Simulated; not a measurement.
# Valence photoemission of TlClO₃: which shell makes which peak

TlClO₃, trigonal, space group R3m (No. 160); a = 6.116 Å and c = 8.726 Å. Calculated with the LDA functional (a plane-wave cutoff of 420 eV and 6 × 6 × 6 k-points); the density of states was taken on 10 × 10 × 10 k-points. Each shell's density of states is weighted with its atomic cross section and its angular factor (linearly polarised light, analyser at 10°) and broadened (Gaussian of 0.45 eV, Lorentzian of 0.2 eV growing by 0.05 eV per eV of depth).

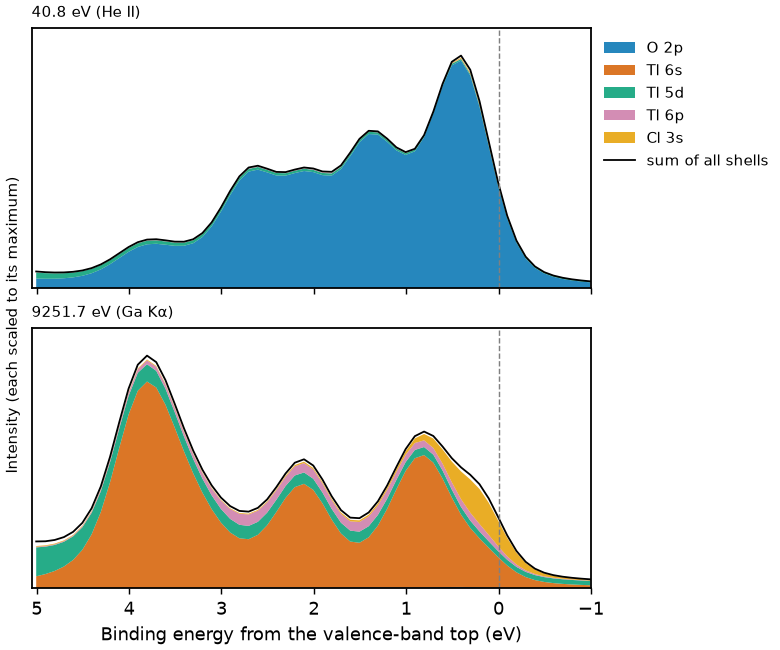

At 40.8 eV the plotted intensity is nearly all O 2p (96 %). At 9251.7 eV the plotted intensity is mainly Tl 6s (74 %) with Tl 5d (13 %). The share of Tl 6s grows the most on going to the higher photon energy. Between 40.8 and 9251.7 eV the cross section per electron falls by a factor of 3.0 × 10⁷ for O 2p and of 1300 for Tl 6s. Other strong lines lie outside the plot: O 2p at 6.4 eV (with 40.8 eV photons) and Tl 5d at 8.8 eV. Measured levels of such inner shells lie deeper. Spin–orbit coupling, left out here, splits the Tl 5d line. With the lifetime broadening chosen here, their tails reach into the plot and count in the shares. Deeper filled states (mostly O 2s, near 18.7 eV) aren't shown.

Measured spectra hold satellites and a background too, and their peaks are shifted by self-energy effects. Spin–orbit coupling is left out. It splits the 6p states of Tl by over 1 eV, so the real states there look different. The Tl 5d level splits in two as well. The run says nothing on whether this crystal structure is the stable one.

Measured cost: 52 s on 2 threads of Arm Neoverse N1, shared host (SCF, bands and DOS, LDA, TlClO3, 5 atoms, k-mesh 6×6×6, cutoff 420 eV, dense mesh 10×10×10).
